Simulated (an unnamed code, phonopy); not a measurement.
# Grüneisen parameters and expansion of SnTe (Fm-3m), part 3 of 3

Aim: how the vibrations of SnTe shift with volume, and the expansion that follows.

unnamed code; DFT LDA, scalar-relativistic, plane waves, PAW; PAW set soft_1.

So far, highest frequency (cm⁻¹): step 5 (phonons, occupations Gaussian, smearing width 0.01 eV) 139.

The database entry behind the starting cell differs from later determinations by our own check (about 0.3 % short), so it need not match the best structure at ambient conditions.

### 9. Phonons, occupations Gaussian, smearing width 0.01 eV (run 3)

Phonons at this volume give one point of F(V, T); meshes stay fixed along the series.

input.yaml reads:

```yaml
crystal:
  lattice:
    - [0.0, 3.1021773871, 3.1021773871]
    - [3.1021773871, 0.0, 3.1021773871]
    - [3.1021773871, 3.1021773871, 0.0]
  atoms:
    - { symbol: Sn, position: [0.0, 0.0, 0.0] }
    - { symbol: Te, position: [0.5, 0.5, 0.5] }
kpoints:
  mp_grid: { grid: [12, 12, 12] }
hamiltonian:
  xc: lda
  pseudopotentials: { kind: paw, paw: { folder: soft_1 }, xc_functional: pbe }
scf:
  occupations: { method: gaussian, width: 0.01 }
  lower_state_search: "off"
output:
  eigenvalues: true
phonons:
  method: dfpt
  qmesh: [4, 4, 4]
  temperatures: { t_max: 1000, t_step: 50 }
  qpath:
    path:
      - [[0.0, 0.0, 0.0], [0.5, 0.0, 0.5], [0.625, 0.25, 0.625]]
      - [[0.375, 0.375, 0.75], [0.0, 0.0, 0.0], [0.5, 0.5, 0.5], [0.5, 0.25, 0.75], [0.5, 0.0, 0.5]]
    npoints: 10
```

Launch:

```
$ dft run input.yaml --threads 8 --pin off --max-ram 16384MiB --backend cpu --events-out ev --progress --plain --runs-dir out
```

Numbers of over 12 decimals in the logs are rounded to 6 here.

Log:

```text
[...]
Crystal: 2 atoms, lattice volume = 59.708 Å³
Basis set: ecut = 420 eV, 1211 PW (Γ), exchange–correlation on 60×60×60 points (8 copies of the dense FFT grid, shifted against one another)
Bands: 19, of which v1, the nominal top of the filled ones, is band 15 counted from 1 (14 counted from 0)
Symmetry: 48 space group operations
k-points: 72 of 1728
[...]
optical modes at Γ + LO–TO along q̂ = [0.0000, 1.0000, 0.0000]:
      ω (cm⁻¹)  modes    IR ((D/Å)²/amu)
         39.80      2            53.0784
        107.32      1            26.5392
  optical modes at Γ + LO–TO along q̂ = [0.0000, 0.0000, 1.0000]:
      ω (cm⁻¹)  modes    IR ((D/Å)²/amu)
         39.80      2            53.0784
        107.32      1            26.5392
--- Phonons (arbitrary-q DFPT): 8 irreducible q on the 4×4×4 mesh ---
[...]
interpolated dispersion: 63 rows × 6 modes
[...]
[key lines of the parts left out:]
SCF converged after 8 iterations
Free energy (F): -12707.408235 eV
Fermi energy:    10.129406 eV
```

Run time: 3.9 min. Hardware: 8 threads of Arm Neoverse V1, shared host; peak memory 4.3 GiB; 30 min of CPU time.

LO-TO term included. The phonon branches at the labelled points (cm⁻¹):

| point | branch 1 | branch 2 | branch 3 | branch 4 | branch 5 | branch 6 |
| --- | --- | --- | --- | --- | --- | --- |
| Γ | 0 | 0 | 0 | 40 | 40 | 107 |
| X | 35 | 35 | 48 | 87 | 87 | 91 |
| U | 54 | 54 | 69 | 89 | 99 | 119 |
| jump to K | 54 | 54 | 69 | 89 | 99 | 119 |
| Γ | 0 | 0 | 0 | 40 | 40 | 107 |
| L | 84 | 84 | 106 | 106 | 112 | 128 |
| W | 46 | 46 | 92 | 92 | 95 | 104 |
| X | 35 | 35 | 48 | 87 | 87 | 91 |

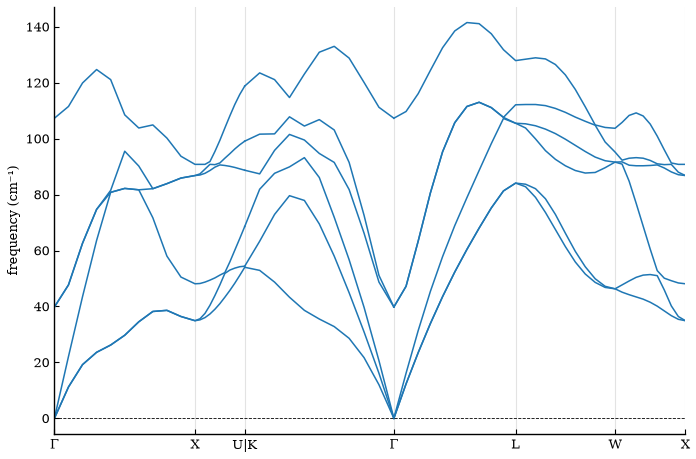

Phonon branches along the path.

No mode is imaginary beyond numerical noise at the solved wavevectors. The highest zone-centre mode (no LO–TO term) moved by +38.8 % for a volume change of -1.5 %.

### 10. A cell at another volume, V/V0 1.03

Symmetry fixes every atom, so a single point at the scaled cell gives the energy and pressure of this member.

input.yaml, the sections that differ from step 9:

```yaml
crystal:
  lattice:
    - [0.0, 3.1487169778, 3.1487169778]
    - [3.1487169778, 0.0, 3.1487169778]
    - [3.1487169778, 3.1487169778, 0.0]
  atoms:
    - { symbol: Sn, position: [0.0, 0.0, 0.0] }
    - { symbol: Te, position: [0.5, 0.5, 0.5] }
output:
  forces: true
  stress: true
  eigenvalues: true
# kpoints, hamiltonian, scf: as in step 9
# phonons: removed
```

Log:

```text
[...]
Crystal: 2 atoms, lattice volume = 62.435 Å³
Basis set: ecut = 420 eV, 1243 PW (Γ)
Bands: 19, of which v1, the nominal top of the filled ones, is band 15 counted from 1 (14 counted from 0)
Symmetry: 48 space group operations
[...]
k-points: 72 of 1728
[...]
--- Band table (eV; the first three rows and the last of 72) ---
  k-point 0: bands = [... 11 lower, 4.5533, 7.2742, 7.2742, 7.2742, 12.6884, 12.6884, 12.6884, 14.2248]
  k-point 1: bands = [... 11 lower, 4.2227, 7.2846, 7.2846, 7.5106, 12.3588, 12.3588, 12.3651, 14.1463]
  k-point 2: bands = [... 11 lower, 3.4839, 7.3196, 7.3196, 7.9724, 11.6703, 11.6703, 11.6897, 14.1673]
  k-point 71: bands = [... 11 lower, 1.9378, 4.5800, 4.5800, 8.5781, 10.1982, 14.0209, 14.0209, 15.4141]
[key lines of the parts left out:]
SCF converged after 6 iterations
Free energy (F): -12707.402287 eV
Fermi energy:    9.393829 eV
P = ⅓ Tr σ = -1.4002 GPa (-14.002 kbar)
```

It took 0.85 s on 8 threads; peak memory 0.42 GiB.

The run ends at a pressure of -1.40 GPa.

### 11. Lattice dynamics at this volume, occupations Gaussian, smearing width 0.01 eV

The same q-mesh and k-mesh are kept at every volume, so that much of their error can cancel in the differences.

Edit input.yaml of step 10 so:

```diff
@@ -17,4 +17,11 @@
 output:
-  forces: true
-  stress: true
   eigenvalues: true
+phonons:
+  method: dfpt
+  qmesh: [4, 4, 4]
+  temperatures: { t_max: 1000, t_step: 50 }
+  qpath:
+    path:
+      - [[0.0, 0.0, 0.0], [0.5, 0.0, 0.5], [0.625, 0.25, 0.625]]
+      - [[0.375, 0.375, 0.75], [0.0, 0.0, 0.0], [0.5, 0.5, 0.5], [0.5, 0.25, 0.75], [0.5, 0.0, 0.5]]
+    npoints: 10
```

Log:

```text
[...]
Crystal: 2 atoms, lattice volume = 62.435 Å³
Basis set: ecut = 420 eV, 1243 PW (Γ), exchange–correlation on 60×60×60 points (8 copies of the dense FFT grid, shifted against one another)
Bands: 19, of which v1, the nominal top of the filled ones, is band 15 counted from 1 (14 counted from 0)
Symmetry: 48 space group operations
k-points: 72 of 1728
[...]
interpolated dispersion: 63 rows × 6 modes
[...]
zero-point energy: 0.028393 eV/cell   skipped modes (ω ≤ 0): 10, of them read as no rigid motion or as one in doubt: 7 (3.875e-3 modes/cell left out, lowest -26.92 cm⁻¹)   left out of the sums: 7.08e-4 of the cell's modes: C_V's classical limit lies that fraction below 3 k_B per atom; for a crystal, a wire or a layer, F and S can be off by more, and a phonons.interpolated_qmesh denser along its periods is the remedy for the sampling
[key lines of the parts left out:]
SCF converged after 8 iterations
Free energy (F): -12707.402288 eV
Fermi energy:    9.393811 eV
```

It took 4.4 min on 8 threads; peak memory 4.5 GiB; 34 min of CPU time.

LO-TO term included. The phonon branches at the labelled points (cm⁻¹):

| point | branch 1 | branch 2 | branch 3 | branch 4 | branch 5 | branch 6 |
| --- | --- | --- | --- | --- | --- | --- |
| Γ | -27 | -27 | 0 | 0 | 0 | 92 |
| X | 33 | 33 | 44 | 69 | 69 | 71 |
| U | 50 | 52 | 66 | 71 | 87 | 107 |
| jump to K | 50 | 52 | 66 | 71 | 87 | 107 |
| Γ | -27 | -27 | 0 | 0 | 0 | 92 |
| L | 76 | 76 | 98 | 98 | 105 | 121 |
| W | 46 | 46 | 74 | 74 | 87 | 96 |
| X | 33 | 33 | 44 | 69 | 69 | 71 |

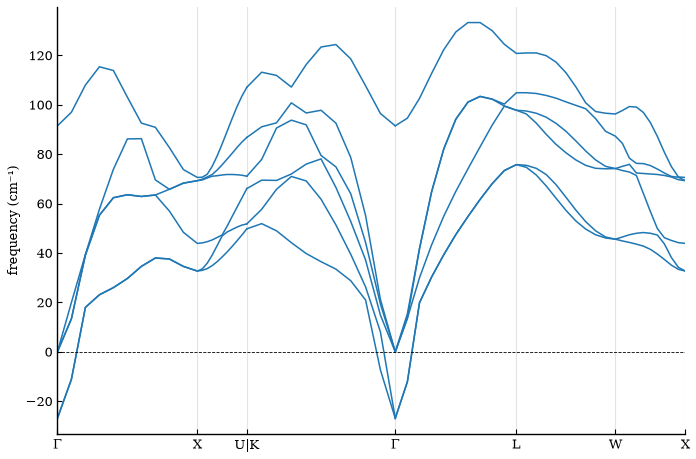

Phonon branches along the path.

The lowest solved frequency is -26.9 cm⁻¹, so the cell is unstable here and gives no valid free energy.

### 12. Single point at a scaled cell, V/V0 0.97

Symmetry fixes every atom, so a single point at the scaled cell gives the energy and pressure of this member.

The cell differs from the one that the last finished run ended in (a 4.453 → 4.365 Å, b 4.453 → 4.365 Å, c 4.453 → 4.365 Å).

input.yaml, the sections that differ from step 11:

```yaml
crystal:
  lattice:
    - [0.0, 3.0863496761, 3.0863496761]
    - [3.0863496761, 0.0, 3.0863496761]
    - [3.0863496761, 3.0863496761, 0.0]
  atoms:
    - { symbol: Sn, position: [0.0, 0.0, 0.0] }
    - { symbol: Te, position: [0.5, 0.5, 0.5] }
output:
  forces: true
  stress: true
  eigenvalues: true
# kpoints, hamiltonian, scf: as in step 11
# phonons: removed
```

Log:

```text
[...]
Crystal: 2 atoms, lattice volume = 58.798 Å³
Basis set: ecut = 420 eV, 1139 PW (Γ)
Bands: 19, of which v1, the nominal top of the filled ones, is band 15 counted from 1 (14 counted from 0)
Symmetry: 48 space group operations
[...]
k-points: 72 of 1728
[...]
--- Band table (eV; the first three rows and the last of 72) ---
  k-point 0: bands = [... 11 lower, 5.7425, 8.0490, 8.0490, 8.0490, 13.7590, 13.7590, 13.7590, 15.0650]
  k-point 1: bands = [... 11 lower, 5.3139, 8.0593, 8.0593, 8.3701, 13.3923, 13.3923, 13.4127, 14.9827]
  k-point 2: bands = [... 11 lower, 4.4307, 8.0948, 8.0948, 8.9325, 12.6458, 12.6458, 12.7100, 15.0127]
  k-point 71: bands = [... 11 lower, 2.6704, 5.1347, 5.1347, 9.5243, 11.1421, 14.9723, 14.9723, 16.6355]
[key lines of the parts left out:]
SCF converged after 6 iterations
Free energy (F): -12707.401344 eV
Fermi energy:    10.389738 eV
P = ⅓ Tr σ = 1.6501 GPa (16.501 kbar)
```

Wall time 0.78 s (8 threads); peak memory 0.42 GiB; 4.4 s of CPU time.

The run ends at a pressure of 1.65 GPa.

### 13. Lattice dynamics at this volume, occupations fixed

Phonons at this volume give one point of F(V, T); meshes stay fixed along the series.

input.yaml, the sections that differ from step 12:

```yaml
scf:
  occupations: { method: fixed }
  lower_state_search: "off"
output:
  eigenvalues: true
phonons:
  method: dfpt
  qmesh: [4, 4, 4]
  temperatures: { t_max: 1000, t_step: 50 }
  qpath:
    path:
      - [[0.0, 0.0, 0.0], [0.5, 0.0, 0.5], [0.625, 0.25, 0.625]]
      - [[0.375, 0.375, 0.75], [0.0, 0.0, 0.0], [0.5, 0.5, 0.5], [0.5, 0.25, 0.75], [0.5, 0.0, 0.5]]
    npoints: 10
# crystal, kpoints, hamiltonian: as in step 12
```

Log:

```text
[...]
Crystal: 2 atoms, lattice volume = 58.798 Å³
Basis set: ecut = 420 eV, 1139 PW (Γ), exchange–correlation on 60×60×60 points (8 copies of the dense FFT grid, shifted against one another)
Bands: 19, of which v1, the nominal top of the filled ones, is band 15 counted from 1 (14 counted from 0)
Symmetry: 48 space group operations
k-points: 72 of 1728
[...]
optical modes at Γ + LO–TO along q̂ = [0.0000, 1.0000, 0.0000]:
      ω (cm⁻¹)  modes    IR ((D/Å)²/amu)
         48.60      2            53.9936
        110.44      1            26.9968
  optical modes at Γ + LO–TO along q̂ = [0.0000, 0.0000, 1.0000]:
      ω (cm⁻¹)  modes    IR ((D/Å)²/amu)
         48.60      2            53.9936
        110.44      1            26.9968
--- Phonons (arbitrary-q DFPT): 8 irreducible q on the 4×4×4 mesh ---
[...]
interpolated dispersion: 63 rows × 6 modes
[...]
[key lines of the parts left out:]
SCF converged after 8 iterations
Free energy (F): -12707.401344 eV
Fermi energy:    10.244462 eV
```

Wall time 4 min (8 threads); peak memory 4.3 GiB; 31 min of CPU time.

No mode is imaginary beyond numerical noise at the solved wavevectors. The highest zone-centre mode (no LO–TO term) moved by +69.5 % for a volume change of -3.0 %.

### 14. A cell at another volume, V/V0 1.05

Symmetry fixes every atom, so a single point at the scaled cell gives the energy and pressure of this member.

The cell differs from the one that the last finished run ended in (a 4.365 → 4.482 Å, b 4.365 → 4.482 Å, c 4.365 → 4.482 Å).

input.yaml, the sections that differ from step 13:

```yaml
crystal:
  lattice:
    - [0.0, 3.1689665181, 3.1689665181]
    - [3.1689665181, 0.0, 3.1689665181]
    - [3.1689665181, 3.1689665181, 0.0]
  atoms:
    - { symbol: Sn, position: [0.0, 0.0, 0.0] }
    - { symbol: Te, position: [0.5, 0.5, 0.5] }
scf:
  occupations: { method: gaussian, width: 0.01 }
  lower_state_search: "off"
output:
  forces: true
  stress: true
  eigenvalues: true
# kpoints, hamiltonian: as in step 13
# phonons: removed
```

Log:

```text
[...]
Crystal: 2 atoms, lattice volume = 63.648 Å³
Basis set: ecut = 420 eV, 1243 PW (Γ)
Bands: 19, of which v1, the nominal top of the filled ones, is band 15 counted from 1 (14 counted from 0)
Symmetry: 48 space group operations
[...]
k-points: 72 of 1728
[...]
--- Band table (eV; the first three rows and the last of 72) ---
  k-point 0: bands = [... 11 lower, 4.1890, 7.0361, 7.0361, 7.0361, 12.3562, 12.3562, 12.3562, 13.9659]
  k-point 1: bands = [... 11 lower, 3.8842, 7.0465, 7.0465, 7.2507, 12.0379, 12.0379, 12.0396, 13.8886]
  k-point 2: bands = [... 11 lower, 3.1881, 7.0813, 7.0813, 7.6826, 11.3677, 11.3677, 11.3730, 13.9067]
  k-point 71: bands = [... 11 lower, 1.7089, 4.4093, 4.4093, 8.2886, 9.9072, 13.7159, 13.7159, 15.0479]
[key lines of the parts left out:]
SCF converged after 6 iterations
Free energy (F): -12707.388557 eV
Fermi energy:    9.087263 eV
P = ⅓ Tr σ = -2.2141 GPa (-22.141 kbar)
```

Run time: 0.86 s. Hardware: 8 threads; peak memory 0.42 GiB; 5 s of CPU time.

The run ends at a pressure of -2.21 GPa.

### 15. Lattice dynamics at this volume, occupations Gaussian, smearing width 0.01 eV (run 2)

The same q-mesh and k-mesh are kept at every volume, so that much of their error can cancel in the differences.

Edit input.yaml of step 14 so:

```diff
@@ -17,4 +17,11 @@
 output:
-  forces: true
-  stress: true
   eigenvalues: true
+phonons:
+  method: dfpt
+  qmesh: [4, 4, 4]
+  temperatures: { t_max: 1000, t_step: 50 }
+  qpath:
+    path:
+      - [[0.0, 0.0, 0.0], [0.5, 0.0, 0.5], [0.625, 0.25, 0.625]]
+      - [[0.375, 0.375, 0.75], [0.0, 0.0, 0.0], [0.5, 0.5, 0.5], [0.5, 0.25, 0.75], [0.5, 0.0, 0.5]]
+    npoints: 10
```

Log:

```text
[...]
Crystal: 2 atoms, lattice volume = 63.648 Å³
Basis set: ecut = 420 eV, 1243 PW (Γ), exchange–correlation on 60×60×60 points (8 copies of the dense FFT grid, shifted against one another)
Bands: 19, of which v1, the nominal top of the filled ones, is band 15 counted from 1 (14 counted from 0)
Symmetry: 48 space group operations
k-points: 72 of 1728
[...]
optical modes at Γ + LO–TO along q̂ = [0.0000, 1.0000, 0.0000]:
      ω (cm⁻¹)  modes    IR ((D/Å)²/amu)
        -45.11      2            63.6902
         76.80      1            31.8451
  optical modes at Γ + LO–TO along q̂ = [0.0000, 0.0000, 1.0000]:
      ω (cm⁻¹)  modes    IR ((D/Å)²/amu)
        -45.11      2            63.6902
         76.80      1            31.8451
--- Phonons (arbitrary-q DFPT): 8 irreducible q on the 4×4×4 mesh ---
[...]
interpolated dispersion: 63 rows × 6 modes
[...]
[key lines of the parts left out:]
SCF converged after 8 iterations
Free energy (F): -12707.388557 eV
Fermi energy:    9.087232 eV
```

Wall time 4.5 min (8 threads); peak memory 4.5 GiB.

The lowest solved frequency is -45.1 cm⁻¹, so the cell is unstable here and gives no valid free energy.

### 16. How the modes move with volume

This step: DFT LDA, scalar-relativistic, plane waves, PAW; PAW set soft_1 (phonopy 4.10.0).

This step gave:

| Item | Value |
| --- | --- |
| share of modes with a negative Grüneisen parameter | 0.05 |

Mean Grüneisen, by row:

| T (K) | heat-capacity-weighted mean | root mean square |
| --- | --- | --- |
| 50 | 1.948 | 2.454 |
| 100 | 2.03 | 2.471 |
| 200 | 2.048 | 2.472 |
| 300 | 2.051 | 2.472 |
| 500 | 2.053 | 2.472 |
| 800 | 2.053 | 2.472 |

The mean mode Grueneisen parameter by wavenumber:

| wavenumber (cm⁻¹) | mean mode Grueneisen parameter |
| --- | --- |
| 2.3 | - |
| 11.6 | - |
| 20.8 | 0.118 |
| 34.7 | 0.307 |
| 44.0 | 0.361 |
| 53.2 | 0.843 |
| 62.5 | 1.67 |
| 76.4 | 2.56 |
| 85.7 | 3.64 |
| 94.9 | 2.49 |
| 104.2 | 1.93 |
| 118.1 | 1.78 |
| 127.3 | 1.49 |
| 136.6 | 1.32 |

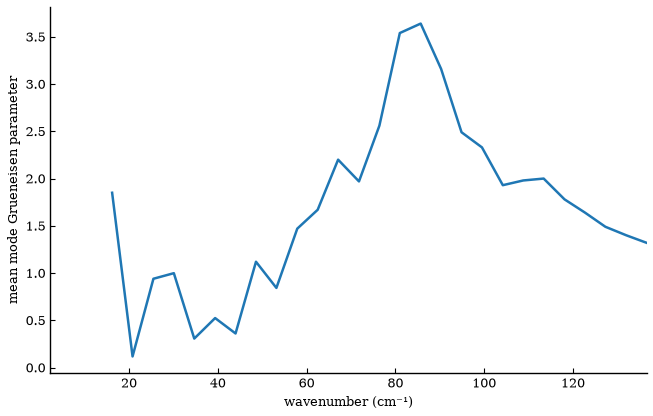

Mean mode Grueneisen parameter, plotted against wavenumber.

Volume series, by row:

| V/V0 | V (Å³/atom) | pressure (GPa) | E - E0 (meV/atom) | gap (eV) | zero-point energy (meV/atom) | lowest on the path (cm⁻¹) | highest at Gamma without the LO-TO term (cm⁻¹) |
| --- | --- | --- | --- | --- | --- | --- | --- |
| 0.97 | 29.4 | 1.65 | 4.553 | 0.291 | 16.2 | 0 | 48.6 |
| 0.985 | 29.85 | 0.791 | 1.108 | 0.244 | 15.7 | 0 | 39.8 |
| 1 | 30.31 | 0 | 0 | 0.198 | 15.2 | 0 | 28.68 |
| 1.015 | 30.76 | -0.729 | 1.049 | 0.154 | 14.7 | 0 | 8.02 |
| 1.03 | 31.22 | -1.4 | 4.082 | 0.112 | - | -26.92 | 0 |
| 1.05 | 31.82 | -2.214 | 10.95 | 0.058 | - | -45.11 | 0 |

Grüneisen at points, by row:

| point | branch | frequency (cm⁻¹) | mode Grüneisen parameter |
| --- | --- | --- | --- |
| Γ | 4 | 28.7 | 30.78 |
| Γ | 6 | 103.4 | 2.9 |
| X | 1 | 34.6 | 0.91 |
| X | 3 | 47.6 | 1.06 |
| X | 4 | 80.9 | 4.86 |
| X | 6 | 84.2 | 5.28 |
| U | 1 | 52.6 | 1.7 |
| U | 2 | 54.2 | 0.45 |
| U | 3 | 67.7 | 0.83 |
| U | 4 | 82.6 | 4.89 |
| U | 5 | 94.9 | 2.93 |
| U | 6 | 114.9 | 2.28 |
| K | 1 | 52.6 | 1.7 |
| K | 2 | 54.2 | 0.45 |
| K | 3 | 67.7 | 0.83 |
| K | 4 | 82.6 | 4.89 |
| K | 5 | 94.9 | 2.93 |
| K | 6 | 114.9 | 2.28 |
| L | 1 | 81.3 | 2.3 |
| L | 3 | 102.9 | 1.67 |
| L | 5 | 109.6 | 1.47 |
| L | 6 | 125.5 | 1.28 |
| W | 1 | 46.4 | -0.01 |
| W | 3 | 85.7 | 4.57 |
| W | 5 | 92.5 | 1.94 |
| W | 6 | 101.2 | 1.65 |

### 17. What came out

```
mean mode Grüneisen parameter at 300 K : 2.05
```

**Reading.** Imaginary modes appear at V/V0 = 1.03 and 1.05, so too few stable volumes remain for a free-energy fit. The heat-capacity-weighted Grüneisen parameter goes from 1.95 at 50 K to 2.05 at 800 K; 5 % of the modes stiffen on expansion. Weighting γ by the density of states and each mode's heat capacity at 300 K, modes below 50 cm⁻¹ give about 5 % of the sum of γC that drives the expansion, those up to 90 cm⁻¹ 52 % and the rest 43 %. Among the labelled points γ is largest for branch 4 at Γ (28.7 cm⁻¹, 31) and most negative for branch 1 at W (46.4 cm⁻¹, -0.01). The softest solved mode at V/V0 = 1.05 is 45i cm⁻¹ at q = (0, 0, 0), and 1 of 8 solved wavevectors carry a mode beyond 8i cm⁻¹. The starting cell comes from a crystallographic database, so the instability may belong to the level of theory or to the 0 K harmonic picture and not to the crystal. The program warned that a few bands missed the eigensolver's threshold in at least one of the runs. The PAW files were made for PBE and are used here under another functional, for which the program regenerates the frozen cores.

[Logs are printed without paths, hosts, clocks, repeated set-up lines and the standing remarks that a program may print on its own settings, such as how far it seeks lower states.]

[Hosts, paths, dates, database ids (printed as entryN), source tags and the programs' standing remarks are cut or masked in the printed files.]

[A step with changed settings may run another functional than the one named; its input shows which.]

[Pressures of single members of a volume series are the stress at the run's cutoff; with an incomplete basis they can lie off −dE/dV of the same runs, and they are not shown converged.]
